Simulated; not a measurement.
# Charge state −2 of O_i (void) in BP (F-43m)

How does the lattice of BP (F-43m) respond to O_i (void) at charge −2, and which states lie at the filling edge? The model is a cell of 54 host atoms with 1 O put in.

Calculated with an electronic-structure code; plane-wave PAW DFT, r2SCAN; relaxation and single points of a defect supercell at fixed charge in a uniform background.

### 1. The structure

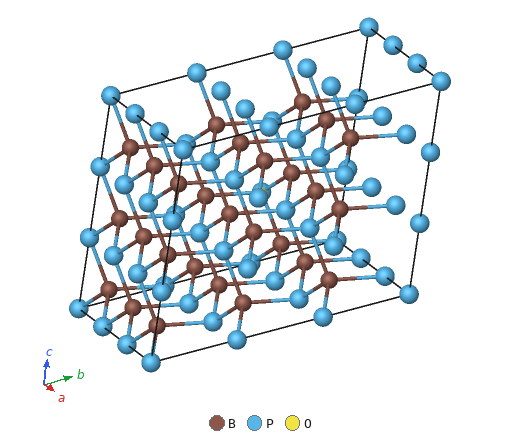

Start, viewed slightly off an axis; boron brown, phosphorus blue, oxygen yellow. Bonds to atoms that aren't drawn are left out. O lies hidden behind other atoms in this view. Some periodic images of atoms are drawn too.

The cell holds 55 atoms: 27 B, 27 P and 1 O. Cell: a = 9.623 Å, b = 9.623 Å, c = 9.623 Å, α = 60.0°, β = 60.0°, γ = 60.0°. It derives from BP (space group F-43m). Nearest the centre at fractional (0.750, 0.083, 0.750): O55 at 0.00 Å, B41 at 1.96 Å, B5 at 1.96 Å, B37 at 1.96 Å, B47 at 1.96 Å, P52 at 2.27 Å, P36 at 2.27 Å, P54 at 2.27 Å. The cell carries charge −2.

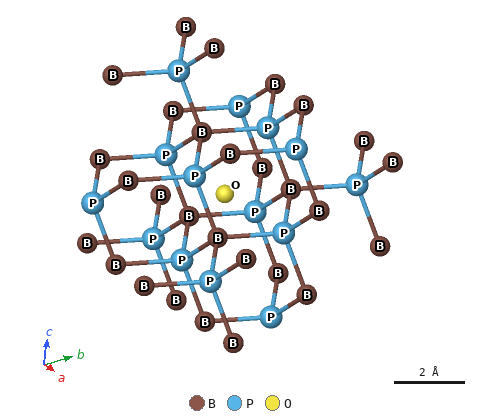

The atoms within 5 Å of the centre.

Coordinates:

```xyz
55
Lattice="0.0000 6.8046 6.8046 6.8046 0.0000 6.8046 6.8046 6.8046 0.0000" Properties=species:S:1:pos:R:3 pbc="T T T"
B     0.0000    0.0000    0.0000
P     3.4023    3.4023    3.4023
B     2.2682    2.2682    0.0000
P     5.6705    5.6705    3.4023
B     4.5364    4.5364    0.0000
P     7.9386    7.9386    3.4023
B     2.2682    0.0000    2.2682
P     5.6705    3.4023    5.6705
B     4.5364    2.2682    2.2682
P     7.9386    5.6705    5.6705
B     6.8046    4.5364    2.2682
P    10.2068    7.9386    5.6705
B     4.5364    0.0000    4.5364
P     7.9386    3.4023    7.9386
B     6.8046    2.2682    4.5364
P    10.2068    5.6705    7.9386
B     9.0727    4.5364    4.5364
P    12.4750    7.9386    7.9386
B     0.0000    2.2682    2.2682
P     3.4023    5.6705    5.6705
B     2.2682    4.5364    2.2682
P     5.6705    7.9386    5.6705
B     4.5364    6.8046    2.2682
P     7.9386   10.2068    5.6705
B     2.2682    2.2682    4.5364
P     5.6705    5.6705    7.9386
B     4.5364    4.5364    4.5364
P     7.9386    7.9386    7.9386
B     6.8046    6.8046    4.5364
P    10.2068   10.2068    7.9386
B     4.5364    2.2682    6.8046
P     7.9386    5.6705   10.2068
B     6.8046    4.5364    6.8046
P    10.2068    7.9386   10.2068
B     9.0727    6.8046    6.8046
P    12.4750   10.2068   10.2068
B     0.0000    4.5364    4.5364
P     3.4023    7.9386    7.9386
B     2.2682    6.8046    4.5364
P     5.6705   10.2068    7.9386
B     4.5364    9.0727    4.5364
P     7.9386   12.4750    7.9386
B     2.2682    4.5364    6.8046
P     5.6705    7.9386   10.2068
B     4.5364    6.8046    6.8046
P     7.9386   10.2068   10.2068
B     6.8046    9.0727    6.8046
P    10.2068   12.4750   10.2068
B     4.5364    4.5364    9.0727
P     7.9386    7.9386   12.4750
B     6.8046    6.8046    9.0727
P    10.2068   10.2068   12.4750
B     9.0727    9.0727    9.0727
P    12.4750   12.4750   12.4750
O     5.6705   10.2068    5.6705
```

Screening for the image-charge correction: ε∞ = 9.31, ε0 = 9.42, computed on the host (DFPT, PBEsol, on the r2SCAN cell), and a cell off the functional's own equilibrium shifts the ionic part.

The cell's shortest repeat is 9.6 Å.

### 2. Geometry, r2SCAN

Random displacements of about 0.05 Å break the site symmetry at the start, so that the relaxation can reach a distorted minimum if there is one. Forces are taken on a 2×2×2 shifted mesh. The cell holds 2 electrons more than the neutral one, with a uniform background that keeps it neutral on the whole.

Input file qm2.relax/input.yaml:

```yaml
crystal:
  lattice:
    - [0.0, 2.26818541, 2.26818541]
    - [2.26818541, 0.0, 2.26818541]
    - [2.26818541, 2.26818541, 0.0]
  atoms:
    - { symbol: B, position: [0.0, 0.0, 0.0] }
    - { symbol: P, position: [0.75, 0.75, 0.75] }
  supercell: [3, 3, 3]
  defects: [{ interstitial: { symbol: O, position: [0.75, 0.083333, 0.75] } }]
total_charge: -2
basis:
  ecutwfc: 500
  xc_grid: 2
hamiltonian:
  xc: r2scan
  pseudopotentials: { kind: paw, paw: { folder: soft_1 } }
kpoints:
  mp_grid: { grid: [2, 2, 2], shift: [0.5, 0.5, 0.5] }
scf:
  occupations: { method: fixed }
  max_iter: 100
output:
  forces: true
  charged_corrections: { epsilon: 9.31, static_epsilon: 9.42 }
relax:
  f_tol: 0.02
  max_steps: 80
  random_displacement: { amplitude: 0.05, seed: 9500 }
checkpoint:
  write: "../qm2.relax.run"
  compress: false
  write_wavefunctions: true
  write_every: 100000
```

Command:

```sh
dft run input.yaml --threads 4 --pin off --max-ram 7536MiB --backend cpu --events-out ev --progress --plain --runs-dir out
```

Numbers of over 12 decimals in the logs are rounded to 6 here.

The log of the run:

```text
[... repeated set-up lines and file paths are left out, and long positions are rounded to six places ...]
Engine: dft, aarch64-unknown-linux-gnu
Pseudopotentials: kind: paw
Pseudopotential: B, paw, valence charge 3, recommended cutoff 500 eV (meta_gga), soft_1/B.paw
Pseudopotential: P, paw, valence charge 5, recommended cutoff 500 eV (meta_gga), soft_1/P.paw
Pseudopotential: O, paw, valence charge 6, recommended cutoff 500 eV (meta_gga), soft_1/O.paw
Functional definition: r2SCAN
  parameter k0 = 0.174
  parameter k1 = 0.065
  parameter a1 = 4.9479
  exchange = r2scan_x(k0 = k0, k1 = k1, a1 = a1)
  correlation = r2scan_c
Crystal: 55 atoms, lattice volume = 630.129 Å³
Basis set: ecut = 500 eV, 16049 PW (Γ), exchange–correlation on 144×144×144 points (8 copies of the dense FFT grid, shifted against one another)
Bands: 167, of which v1, the nominal top of the filled ones, is band 112 counted from 1 (111 counted from 0)
Symmetry: 1 space group operations
k-points: 4 of 8 (time reversal used)
Non-local potential: B, projectors of the file, l = 0: 2, l = 1: 2, l = 2: 1
Non-local potential: P, projectors of the file, l = 0: 2, l = 1: 2, l = 2: 1
Non-local potential: O, projectors of the file, l = 0: 2, l = 1: 2, l = 2: 1
PAW form: soft (Blöchl's): semilocal exchange-correlation on the pseudo side does not see the compensation charge
PAW frozen core: B, regenerated for the run's functional (the file was generated under x = pbe(κ = 0.804, μ = 0.219515), c = pbe(β = 0.066725))
PAW frozen core: P, regenerated for the run's functional (the file was generated under x = pbe(κ = 0.804, μ = 0.219515), c = pbe(β = 0.066725))
PAW frozen core: O, regenerated for the run's functional (the file was generated under x = pbe(κ = 0.804, μ = 0.219515), c = pbe(β = 0.066725))
PAW one-centre angular grid: B, 302 points (default); XC on 223 of its mesh's 2233 points in the sphere
PAW one-centre angular grid: P, 302 points (default); XC on 160 Gauss nodes
PAW one-centre angular grid: O, 302 points (default); XC on 160 Gauss nodes
Initial density: superposition of atomic densities (chi_scale 0.1, normalization cell, long waves kept (reshape's long-wave potential 0.47 eV rms))
Initial wavefunctions: pseudopotential atomic-orbital guess
Functional: x = r2scan, c = r2scan; τ floored in thin density (d = 2e-4 eV/Å³)
SCF iter   1: F=—  HF=-25307.015895 eV  |F-HF|=—  |Δ(HF+E_count)|=         —  Δρ=1.21e-1  dr2=1.71e2  dr2_τ=8.13e0  ethr=3.10e-3  ⟨swp⟩=6.0  Hψ=2428  notcnv=0  defer=205
preconditioner: auto → Resta (q_TF=auto, 2.296 Å⁻¹)  ε∞=4.6  [insulator: Δε(μ)=0.062 eV  Ē_g=11.636 eV  n_scr=136 (ndim 8)  ℏωp=22.1 eV  f_vac=0.000  ε∞_Penn≈4.6]
SCF iter   2: F=—  HF=-25302.743739 eV  |F-HF|=—  |Δ(HF+E_count)|=    4.27e0  Δρ=1.00e-1  dr2=6.52e1  dr2_τ=7.42e0  ethr=3.10e-3  ⟨swp⟩=4.8  Hψ=1842  notcnv=0  defer=198
SCF iter   3: F=—  HF=-25290.328037 eV  |F-HF|=—  |Δ(HF+E_count)|=    1.24e1  Δρ=4.19e-2  dr2=1.27e1  dr2_τ=1.82e-1  ethr=3.10e-3  ⟨swp⟩=4.0  Hψ=1297  notcnv=0  defer=203
SCF iter   4: F=—  HF=-25291.279996 eV  |F-HF|=—  |Δ(HF+E_count)|=   9.52e-1  Δρ=5.91e-2  dr2=4.06e1  dr2_τ=1.39e0  ethr=3.10e-3  ⟨swp⟩=5.0  Hψ=1266  notcnv=0  defer=201  recentre
SCF iter   5: F=—  HF=-25289.771688 eV  |F-HF|=—  |Δ(HF+E_count)|=    1.51e0  Δρ=2.47e-2  dr2=5.53e0  dr2_τ=1.02e-1  ethr=3.10e-3  ⟨swp⟩=4.0  Hψ=1237  notcnv=0  defer=200
SCF iter   6: F=—  HF=-25289.078849 eV  |F-HF|=—  |Δ(HF+E_count)|=   6.93e-1  Δρ=1.24e-2  dr2=1.75e0  dr2_τ=3.31e-2  ethr=2.47e-3  ⟨swp⟩=2.0  Hψ=726  notcnv=0  defer=207
SCF iter   7: F=—  HF=-25288.822940 eV  |F-HF|=—  |Δ(HF+E_count)|=   2.56e-1  Δρ=4.16e-3  dr2=2.40e-1  dr2_τ=4.32e-3  ethr=7.81e-4  ⟨swp⟩=3.0  Hψ=785  notcnv=0  defer=212
SCF iter   8: F=—  HF=-25288.801235 eV  |F-HF|=—  |Δ(HF+E_count)|=   2.17e-2  Δρ=2.57e-3  dr2=8.86e-2  dr2_τ=2.37e-3  ethr=1.07e-4  ⟨swp⟩=2.5  Hψ=561  notcnv=0  defer=212
SCF iter   9: F=—  HF=-25288.788940 eV  |F-HF|=—  |Δ(HF+E_count)|=   1.23e-2  Δρ=2.34e-4  dr2=4.20e-4  dr2_τ=3.37e-5  ethr=3.95e-5  ⟨swp⟩=3.0  Hψ=957  notcnv=0  defer=212
SCF iter  10: F=—  HF=-25288.788679 eV  |F-HF|=—  |Δ(HF+E_count)|=   2.62e-4  Δρ=3.94e-5  dr2=1.18e-5  dr2_τ=5.49e-7  ethr=1.88e-7  ⟨swp⟩=3.0  Hψ=1158  notcnv=0  defer=212
SCF iter  11: F=-25288.788672 eV  HF=-25288.788679 eV  |F-HF|=6.55e-6  |Δ(HF+E_count)|=   9.01e-8  Δρ=2.69e-5  dr2=7.43e-6  dr2_τ=3.33e-7  ethr=4.46e-9  ⟨swp⟩=6.0  Hψ=1986  notcnv=0
SCF 1 converged in 11 iterations: F = -25288.788672 eV  dr2 = 7.43e-6
  greatest PAW one-centre occupation: 0.899 electrons in one spin orbital (limit 2), on the O atom at site 54 (counted from 0), in its partial waves of l = 0
relax step   1: F+E_penalty+E_count = -25288.78867223 eV  Δ(F+E_penalty+E_count) = +0.000e0 eV  max|allowed force component| = 1.926e0 eV/Å  Δτ_max = 0.0000 Å  (11 SCF iters, dr2 threshold 1.00e-5 eV, accepted)
[... the SCF cycles and remarks between the steps are left out from here to the last step ...]
relax step   2: F+E_penalty+E_count = -25289.97279555 eV  Δ(F+E_penalty+E_count) = -1.184e0 eV  max|allowed force component| = 9.740e-1 eV/Å  Δτ_max = 0.0646 Å  (6 SCF iters, dr2 threshold 1.00e-4 eV, accepted)
relax step   3: F+E_penalty+E_count = -25290.32202911 eV  Δ(F+E_penalty+E_count) = -3.492e-1 eV  max|allowed force component| = 4.208e-1 eV/Å  Δτ_max = 0.0418 Å  (6 SCF iters, dr2 threshold 5.93e-5 eV, accepted)
relax step   4: F+E_penalty+E_count = -25290.35792091 eV  Δ(F+E_penalty+E_count) = -3.589e-2 eV  max|allowed force component| = 3.827e-1 eV/Å  Δτ_max = 0.0263 Å  (5 SCF iters, dr2 threshold 3.30e-5 eV, accepted)
relax step   5: F+E_penalty+E_count = -25290.45359121 eV  Δ(F+E_penalty+E_count) = -9.567e-2 eV  max|allowed force component| = 8.059e-1 eV/Å  Δτ_max = 0.0827 Å  (5 SCF iters, dr2 threshold 2.73e-5 eV, accepted)
relax step   6: F+E_penalty+E_count = -25290.62994448 eV  Δ(F+E_penalty+E_count) = -1.764e-1 eV  max|allowed force component| = 8.160e-1 eV/Å  Δτ_max = 0.0808 Å  (5 SCF iters, dr2 threshold 1.00e-4 eV, accepted)
relax step   7: F+E_penalty+E_count = -25290.75028220 eV  Δ(F+E_penalty+E_count) = -1.203e-1 eV  max|allowed force component| = 3.409e-1 eV/Å  Δτ_max = 0.0719 Å  (5 SCF iters, dr2 threshold 1.00e-4 eV, accepted)
relax step   8: F+E_penalty+E_count = -25290.78940338 eV  Δ(F+E_penalty+E_count) = -3.912e-2 eV  max|allowed force component| = 1.298e-1 eV/Å  Δτ_max = 0.0388 Å  (5 SCF iters, dr2 threshold 2.03e-5 eV, accepted)
[...]
relax step  20: F+E_penalty+E_count = -25292.39857420 eV  Δ(F+E_penalty+E_count) = -3.614e-1 eV  max|allowed force component| = 2.189e0 eV/Å  Δτ_max = 0.1961 Å  (7 SCF iters, dr2 threshold 1.00e-4 eV, accepted)
relax step  21: F+E_penalty+E_count = -25293.34938666 eV  Δ(F+E_penalty+E_count) = -9.508e-1 eV  max|allowed force component| = 2.471e0 eV/Å  Δτ_max = 0.1909 Å  (6 SCF iters, dr2 threshold 1.00e-4 eV, accepted)
relax step  22: F+E_penalty+E_count = -25294.09024784 eV  Δ(F+E_penalty+E_count) = -7.409e-1 eV  max|allowed force component| = 9.311e-1 eV/Å  Δτ_max = 0.1940 Å  (6 SCF iters, dr2 threshold 1.00e-4 eV, accepted)
relax step  23: F+E_penalty+E_count = -25294.29604634 eV  Δ(F+E_penalty+E_count) = -2.058e-1 eV  max|allowed force component| = 7.749e-1 eV/Å  Δτ_max = 0.1099 Å  (6 SCF iters, dr2 threshold 1.00e-4 eV, accepted)
relax step  24: F+E_penalty+E_count = -25294.32390211 eV  Δ(F+E_penalty+E_count) = -2.786e-2 eV  max|allowed force component| = 1.669e-1 eV/Å  Δτ_max = 0.0298 Å  (4 SCF iters, dr2 threshold 8.52e-5 eV, accepted)
relax step  25: F+E_penalty+E_count = -25294.32499290 eV  Δ(F+E_penalty+E_count) = -1.091e-3 eV  max|allowed force component| = 1.262e-1 eV/Å  Δτ_max = 0.0104 Å  (5 SCF iters, dr2 threshold 1.74e-6 eV, accepted)
relax step  26: F+E_penalty+E_count = -25294.32776168 eV  Δ(F+E_penalty+E_count) = -2.769e-3 eV  max|allowed force component| = 4.246e-2 eV/Å  Δτ_max = 0.0321 Å  (5 SCF iters, dr2 threshold 9.95e-7 eV, accepted)
SCF iter   1: F=—  HF=-25294.324652 eV  |F-HF|=—  |Δ(HF+E_count)|=         —  Δρ=7.53e-4  dr2=3.55e-3  dr2_τ=2.50e-2  ethr=1.59e-5  ⟨swp⟩=5.8  Hψ=1405  notcnv=0  defer=212
SCF iter   2: F=—  HF=-25294.328598 eV  |F-HF|=—  |Δ(HF+E_count)|=   3.95e-3  Δρ=3.91e-4  dr2=6.38e-4  dr2_τ=2.48e-5  ethr=1.59e-6  ⟨swp⟩=2.8  Hψ=1159  notcnv=0  defer=212
SCF iter   3: F=—  HF=-25294.328634 eV  |F-HF|=—  |Δ(HF+E_count)|=   3.64e-5  Δρ=9.02e-5  dr2=2.79e-5  dr2_τ=2.99e-6  ethr=2.85e-7  ⟨swp⟩=2.0  Hψ=923  notcnv=0  defer=212
SCF iter   4: F=—  HF=-25294.328425 eV  |F-HF|=—  |Δ(HF+E_count)|=   2.09e-4  Δρ=1.96e-5  dr2=1.86e-6  dr2_τ=1.48e-7  ethr=1.25e-8  ⟨swp⟩=2.8  Hψ=926  notcnv=0  defer=211
SCF iter   5: F=—  HF=-25294.328426 eV  |F-HF|=—  |Δ(HF+E_count)|=   6.58e-7  Δρ=1.02e-5  dr2=4.64e-7  dr2_τ=5.89e-8  ethr=8.30e-10  ⟨swp⟩=2.8  Hψ=928  notcnv=0  defer=211
SCF iter   6: F=-25294.328426 eV  HF=-25294.328426 eV  |F-HF|=4.30e-9  |Δ(HF+E_count)|=   4.56e-8  Δρ=2.27e-6  dr2=2.17e-8  dr2_τ=2.12e-9  ethr=4.46e-11  ⟨swp⟩=4.0  Hψ=2410  notcnv=0
SCF 27 converged in 6 iterations: F = -25294.328426 eV  dr2 = 2.17e-8
relax step  27: F+E_penalty+E_count = -25294.32842600 eV  Δ(F+E_penalty+E_count) = -6.643e-4 eV  max|allowed force component| = 1.868e-2 eV/Å  Δτ_max = 0.0257 Å  (6 SCF iters, accepted)
NSCF: frozen V_eff on 4 k-points
the band table was solved once a step of the walk had ended and its energy, with any forces and stress, was formed, with the checks that follow a solve (4027 applications of the Hamiltonian). They found nothing against the state; [...]
iter 1 solved again at ethr=9.74e-12 eV; its pass at ethr=3.10e-3 eV (dr2=2.18e-8 eV) is discarded
SCF iter   1: F=—  HF=-25294.328426 eV  |F-HF|=—  |Δ(HF+E_count)|=         —  Δρ=2.27e-6  dr2=2.18e-8  dr2_τ=2.13e-9  ethr=9.74e-12  ⟨swp⟩=1.0  Hψ=1868  notcnv=0
SCF iter   2: F=-25294.328426 eV  HF=-25294.328426 eV  |F-HF|=3.72e-9  |Δ(HF+E_count)|=   5.74e-9  Δρ=1.19e-6  dr2=6.10e-9  dr2_τ=3.38e-10  ethr=9.74e-12  ⟨swp⟩=4.0  Hψ=1613  notcnv=0
SCF 28 converged in 2 iterations: F = -25294.328426 eV  dr2 = 6.10e-9
NSCF: frozen V_eff on 4 k-points
the band table was solved once a step of the walk had ended and its energy, with any forces and stress, was formed, with the checks that follow a solve (2472 applications of the Hamiltonian). They found nothing against the state; [...]
SCF converged after 2 iterations
Free energy (F): -25294.328426 eV
Harris-Foulkes:  -25294.328426 eV  (|F-HF|=3.72e-9)
Internal energy: -25294.328426 eV  (E = F + TS)
E sigma→0 (E₀):  -25294.328426 eV
Fermi energy:    11.099538 eV
--- Per-component energies (eV) ---
  E_band       = 532.321658
  E_kinetic    = 3487.332042
  E_local      = -2182.950401  (includes V_loc(G=0)·N_el)
  E_nonlocal   = 1109.402645
  E_hartree    = 693.197520
  E_xc         = -2839.399897
  E_vxc        = -3085.340836  (∫ρ·V_xc dr)
  E_paw        = -17600.207419  (= ΣΔE_a)
  E_vpaw       = -325.024556  (= ΣTr[D̂ρ^β])
  E_aug_tail   = 0.000290  (compensation charges beyond the density's cutoff)
  E_vtau       = 142.507425  (kinetic-family band-sum trace: ∫τ·v_τ [+ j·A + Jᵃ·Aᵃ] dr)
  E_ewald      = -7958.720583
  E_core_change = -2.982622  (= ΣΔE_core)
  E_smearing   = -0.000000  (= −TS)
  E_closure    = 0.000000  (closes the sum)
  E_deformation_potential = -32.806282  (in the stress; not in F)
  Σ components = -25294.328426   (vs F -25294.328426, Δ=0.00e0)
--- Forces (eV/Å), atoms counted from 1 ---
  atom   1  B     -0.00033856    -0.00045049     0.00173168
  atom   2  P     -0.00163804     0.00092954     0.00396213
  [... 2 atoms left out ...]
  atom   5  B     -0.00344487     0.00140150     0.00055358
  [... 16 atoms left out ...]
  atom  22  P      0.00517479     0.00424986    -0.00128576
  [... 1 atom left out ...]
  atom  24  P      0.00182638     0.00425056     0.00448319
  [... 11 atoms left out ...]
  atom  36  P     -0.00022677     0.00193204     0.00287118
  atom  37  B     -0.00024098     0.00639287    -0.00465477
  [... 3 atoms left out ...]
  atom  41  B     -0.00315554    -0.00248336    -0.00354079
  [... 5 atoms left out ...]
  atom  47  B      0.00625136     0.00648470    -0.00663855
  [... 4 atoms left out ...]
  atom  52  P      0.00459855    -0.00036370     0.00030969
  [... 1 atom left out ...]
  atom  54  P      0.00294763    -0.00436506    -0.00124094
  atom  55  O     -0.01544602    -0.01097756     0.01881394
  max |Σ_I F_I| component: 4.17e-3 eV/Å
--- Charged-cell corrections in eV (Makov–Payne, q = -2.000 e, ε = 9.420) ---
  F (periodic)     = -25294.328426  (uncorrected; the corrections below are reported, never added to it)
  E_corr1          = +1.029977  (monopole, q²α_M/2εL)
  F Makov-Payne    = -25293.298449  (F + E_corr1; no measured alignment; for a localised charge, not one spread in a band: unchecked)
  no potential alignment in this run, which stands beside a crystal: run the host's input off dft write-host-input, and read the two finished runs by dft place-levels (neither reads a slab, a wire or a sheet, whose cell leaves a vacuum)
--- Band table (eV) ---
  k-point 0: bands = ["-13.9290", "-6.8301", "-5.8814", "-5.5145", [... 159 left out ...] "16.1470", "16.2258", "16.7429", "16.7903"]
  k-point 1: bands = ["-13.9289", "-6.5745", "-6.1573", "-5.8135", [... 159 left out ...] "15.8023", "15.8645", "15.9326", "15.9681"]
  [... further k-points left out ...]
--- Relaxed structure (27 steps of the walk, 27 accepted, 0 SCFs on fresh bases) ---
  F+E_penalty+E_count = -25294.32842600 eV   max|allowed force component| = 1.868e-2 eV/Å
  atoms:
    - { symbol: B, position: [0.003714, -0.002481, -0.000326] }
    - { symbol: P, position: [0.243452, 0.245920, 0.260288] }
    [... 2 atoms left out ...]
    - { symbol: B, position: [3.152894338682977e-5, -0.001196, 0.667811] }
    [... 16 atoms left out ...]
    - { symbol: P, position: [0.591001, 0.252348, 0.553972] }
    [... 1 atom left out ...]
    - { symbol: P, position: [0.565449, 0.227477, 0.973036] }
    [... 11 atoms left out ...]
    - { symbol: P, position: [0.587007, 0.918337, 0.914926] }
    - { symbol: B, position: [0.669357, -0.014249, 0.017459] }
    [... 3 atoms left out ...]
    - { symbol: B, position: [0.670324, 0.002439, 0.661668] }
    [... 5 atoms left out ...]
    - { symbol: B, position: [0.679264, 0.341287, 0.623853] }
    [... 4 atoms left out ...]
    - { symbol: P, position: [0.919339, 0.915240, 0.581613] }
    [... 1 atom left out ...]
    - { symbol: P, position: [0.917105, 0.915081, 0.918732] }
    - { symbol: O, position: [0.591751, 0.260010, 0.787883] }
```

Elapsed: 9.9 min, on 4 threads of Arm Neoverse V1, shared host; peak memory 3.1 GiB.

(Part 1 of 2 ends here.)

[Logs are printed without paths, hosts, clocks, repeated set-up lines and the standing remarks that a program may print on its own settings, such as how far it seeks lower states.]

[Hosts, paths, dates, database ids (printed as entryN), source tags and the programs' standing remarks are cut or masked in the printed files.]

[A defect's name tells the site on which it was built; relaxed atoms can leave that site.]

[For some hosts the program warned that the k-mesh of the response run may be too coarse for force constants and the static dielectric constant; such warnings are not shown here.]
